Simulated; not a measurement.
# Ba on the Si site in SiO₂: how the atoms around it move

Ba on the Si site in SiO₂, a crystal with space group P3₁21: neutral, in a supercell of 72 atoms. The atoms were relaxed with r²SCAN.

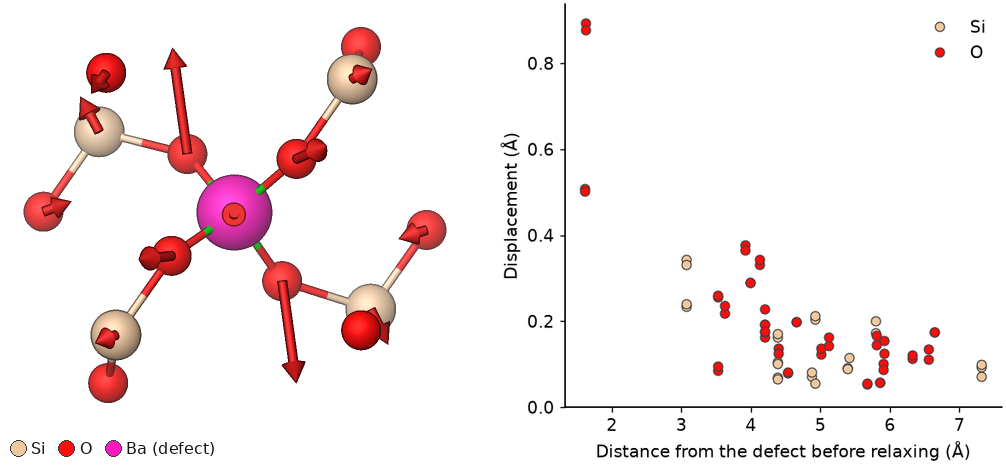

Left: the surroundings of the defect before relaxing, with arrows 2 times as long as the displacements. Right: how far each other atom moves.

The nearest neighbours of the Ba atom are four O. Their distance from it grows from 1.61 to 2.28 Å on average. They don't all do so alike: afterwards they lie between 2.18 and 2.39 Å away. Ba itself leaves the site's centre by 0.44 Å. The largest displacement of another atom is 0.89 Å; beyond 4.9 Å, half the shortest distance between a defect and its periodic image, no atom moves by more than 0.22 Å.

Run time: 4.8 min on 4 threads of Arm Neoverse V2, shared host (relaxation of atoms, r2SCAN, BaSi23O48, 72 atoms, k-mesh 1×1×1, cutoff 500 eV).
